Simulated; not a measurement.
# SmIn3: spectral function in the small cell's zone, part 2 of 2

How much of the parent's band structure survives the superstructure in SmIn3? Spin–orbit coupling is left out of the bands unless a step names it.

DFT, LDA+U, plane-wave PAW, default files, scalar-relativistic.

So far: The structure; Unfolding onto the small cell.

In doubt: a part-filled 4f shell, where there is one, can sit in one of many states, so energies may not be the lowest and differences between runs may mislead.

## Step 2: Unfolding onto the small cell (continued)

Sums over each group's atoms; a table of it gives point samples, which can step over narrow peaks. DOS of the group against E, zero at the Fermi level; 7 of 8 lines; values in states/eV:

```tsv
E (eV)	Sm1: Sm 4f	In2: In 5p	In2: In 5s	Sm1: Sm 5d	Sm1: Sm 6s	Sm1: Sm 6p	In2: In 4d
-16	0	0	0	0	0	0	0
-14	0.00161	0.0180	0.00401	0.0133	9.7e-4	0.0489	18.8
-12	0	0	0	0	0	0	0
-10	0	0	0	0	0	0	0
-8	1.4e-4	0.156	0.257	0.0162	0.0956	0.0118	0.00142
-6	0.00129	0.246	0.293	0.107	0.0512	0.0104	0.00408
-4	0.0214	0.290	0.554	0.213	0.0104	0.0141	0.00969
-2	0.744	0.891	0.145	0.201	0.0774	0.0171	0.00772
0	0.0474	0.774	0.126	0.519	0.0136	0.0112	0.0104
2	0.0285	0.757	0.169	0.461	0.0306	0.00664	0.00859
```

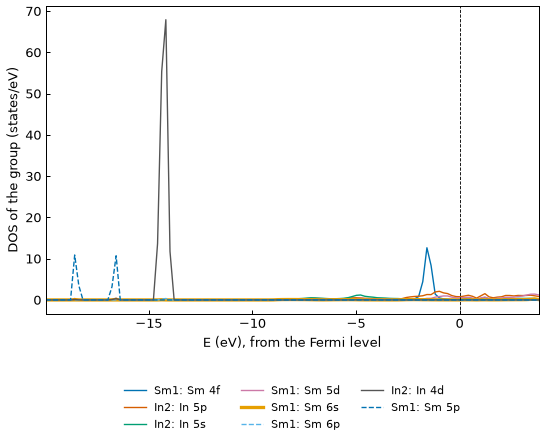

DOS of the group against E.

Simulated valence spectra by photon energy, shown to 13 eV, since a deeper line would dwarf them at some energies; the 100 % can be that line's tail at the edge; this run's widths, added to any smearing of the DOS itself: Gaussian 0.1 eV, Lorentzian 0.1 eV plus 0.03 an eV of depth. Table of intensity by binding energy, zero at the Fermi level; values in % of the maximum within 13 eV:

```tsv
binding energy (eV)	21.2 eV	100 eV	900 eV	1486.7 eV	8047.8 eV
0	25.2	1.06	1.86	2.75	16.3
2	33.6	14.9	15.7	16.8	39.0
4	19.4	0.793	2.04	3.61	45.1
6	11.3	0.330	1.30	2.42	29.6
8	3.38	0.267	1.22	2.18	23.6
10	0.252	0.269	1.56	2.44	8.53
12	-	0.857	5.30	8.22	24.5
```

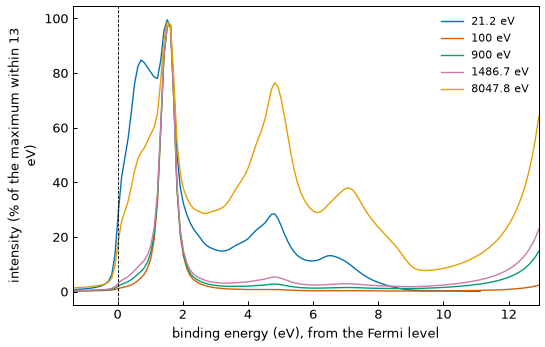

Intensity, plotted against binding energy.

Maxima picked by a test of local sharpness, so broad peaks and shoulders can be missing; peaks within 0.45 eV of a curve's cut are left out. Valence peaks, by row:

```tsv
photon energy (eV)	binding energy (eV)	height (% of the maximum within 13 eV)	main shell	its share (%)
21.2	6.5	13.22	Sm 5d	76.4
21.2	4.8	28.66	Sm 5d	82.41
21.2	1.55	100	Sm 4f	60.99
21.2	0.75	85.05	Sm 5d	76.87
100	14.25	50.06	In 4d	99.74
100	1.6	100	Sm 4f	99.72
900	18.5	12.45	Sm 5p	85.18
900	16.6	16.95	Sm 5p	64.61
900	14.25	314.3	In 4d	99.85
900	1.6	100	Sm 4f	98.23
1487	18.5	28.35	Sm 5p	89.82
1487	16.65	35.64	Sm 5p	74.73
1487	14.25	484.4	In 4d	99.8
1487	4.8	5.365	In 5s	49.56
1487	1.6	100	Sm 4f	96.47
8048	18.5	460.1	Sm 5p	97.95
8048	16.65	497.6	Sm 5p	94.7
8048	14.25	1281	In 4d	98.91
8048	7.1	37.97	In 5s	71.3
8048	4.85	76.62	In 5s	79.52
8048	1.6	100	Sm 4f	64.74
```

The spectra weight each projected shell by its atomic cross section (Dirac–Hartree–Slater) and angular factor, for linear light with the analyser at 54.7° from the polarisation. Broadening, on top of any smearing of the DOS itself: a Gaussian of 0.1 eV and a Lorentzian of 0.1 eV plus 0.03 times the binding energy (full widths), Fermi edge at 300 K. Curves are cut 10 eV under the photon energy, above any shell that the free atom's threshold puts out of reach, or at the lower edge of the window: 11.2 eV at 21.2 eV, 20.1 eV at 100 eV, 20.1 eV at 900 eV, 20.1 eV at 1486.7 eV and 20.1 eV at 8047.8 eV. Dipole terms alone, which is rough above 3 keV; no background, satellites or final-state effects.

Share of each shell in the spectrum's area (%), by photon energy:

```tsv
shell	21.2 eV	100 eV	900 eV	1486.7 eV	8047.8 eV
Sm 5p	0.0	3.2	5.1	8.1	35.3
Sm 5d	63.8	0.3	0.8	1.1	1.3
Sm 4f	15.8	52.7	15.0	9.7	1.6
In 5s	0.3	0.9	0.9	1.4	7.8
In 5p	19.9	0.4	0.7	1.1	3.2
In 4d	0.0	42.4	77.3	78.6	50.5
```

States with weight above 0.08 nearest the zero at Γ of the zone, within the window kept, -9.0 to 3.9 eV (levels that the program groups as degenerate share a row):

```tsv
E (eV)	weight, total	spin
-8.94	0.88	down
-1.95	0.37	up
-1.70	0.23	up
-1.54	0.43	up
-1.47	0.27	up
-0.69	0.23	up
3.05	0.18	up
3.06	0.37	up
3.71	0.17	down
3.80	0.33	down
```

States with weight above 0.08 nearest the zero at X of the zone, within the window kept, -9.0 to 3.9 eV (levels that the program groups as degenerate share a row):

```tsv
E (eV)	weight, total	spin
-2.77	0.65	up
-2.63	0.65	down
-1.95	0.54	up
-1.70	0.26	up
-1.54	0.52	up
-1.47	0.24	up
-1.13	0.32	up
-1.00	0.32	down
-1.00	0.64	down
-0.69	0.59	up
```

States with weight above 0.08 nearest the zero at U of the zone, within the window kept, -9.0 to 3.9 eV (levels that the program groups as degenerate share a row):

```tsv
E (eV)	weight, total	spin
-1.63	0.27	up
-1.50	0.26	up
-1.49	0.26	up
-1.44	0.26	up
-0.76	0.65	up
-0.69	0.74	down
-0.62	0.66	up
-0.40	0.70	down
-0.10	0.43	down
0.16	0.43	up
```

States with weight above 0.08 nearest the zero at K of the zone, within the window kept, -9.0 to 3.9 eV (levels that the program groups as degenerate share a row):

```tsv
E (eV)	weight, total	spin
-1.63	0.27	up
-1.50	0.26	up
-1.49	0.26	up
-1.44	0.26	up
-0.76	0.65	up
-0.69	0.74	down
-0.62	0.66	up
-0.40	0.70	down
-0.10	0.43	down
0.16	0.43	up
```

At the Fermi level the DOS is 1.49 states/eV a cell, and on the broadened curves In 5p holds 51 % of the total there.

## Step 3: Results

| Item | Value |
| --- | --- |
| least gap of the main run, on its meshes and path | under 0.05 eV or none |
| weight of the stored levels near the edges (6 eV each way at most) held by levels of under half a state | 79 %, in 21.2 levels a point |
| strongest listed peak within 13 eV of the zero, at 1486.7 eV | 1.6 eV binding, mostly Sm 4f |
| strongest listed peak within 13 eV of the zero, at 21.2 eV | 1.6 eV binding, mostly Sm 4f |
| Sm 4f centre of the filled part | -1.57 eV (5.9 states an atom) |

**Reading.** In SmIn3, 0 % of the unfolded weight of the stored levels near the edges (6 eV each way at most) lies in levels of weight 0.8 or more, which follow one band of the small cell, and 79 % in levels under 0.5; close or degenerate levels can share a band's weight without a visible splitting, and the cell has no clear gap on its mesh. At 21.2 eV the valence spectrum has its highest listed peaks within 10.8 eV at 0.8 eV (Sm 5d), 1.6 eV (Sm 4f) and 4.8 eV (Sm 5d). At 1486.7 eV the valence spectrum has its highest listed peak within 13 eV at 1.6 eV (Sm 4f), and the deeper In 4d line at 14.2 eV is higher still (without the spin–orbit splitting that a measurement shows). The shell named is the one with most of the intensity, cross sections included, not always the one with most states there. The state is magnetic, reached from one typed start; no other magnetic start was tried. Band theory can't give the multiplets or the screened and unscreened peaks that open f shells show in photoemission, so the f part is a rough guide. Spin–orbit coupling is left out, which matters for the heavy atoms here. The small cell is a construct: the lattice that results if the sites told apart by the superstructure are taken as alike. No such crystal need exist. Point labels of the unfolded spectra are those of the small cell's ideal zone; band tables of other cells use their own zones, and a strained cell shifts the points a little. In an ordered cell, fractional weights come from the new period, which folds the small cell's bands onto each other and mixes them.

The run (SCF, states at listed k-points, bands and DOS, LDA+U, spin-polarised, SmIn3, 4 atoms, k-mesh 8×8×8, cutoff 420 eV, dense mesh 10×10×10) took 47 s on 4 threads of Intel Xeon Platinum 8488C (Sapphire Rapids), shared host.

[Logs are printed without paths, hosts, clocks, repeated set-up lines and the standing remarks that a program may print on its own settings, such as how far it seeks lower states.]

[Hosts, paths, dates, database ids (printed as entryN), source tags and the programs' standing remarks are cut or masked in the printed files.]

[Maps of the electrostatic potential energy from the program leave out the sawtooth potential of an applied field or a dipole correction, so their vacuum need not be flat; work functions include it.]
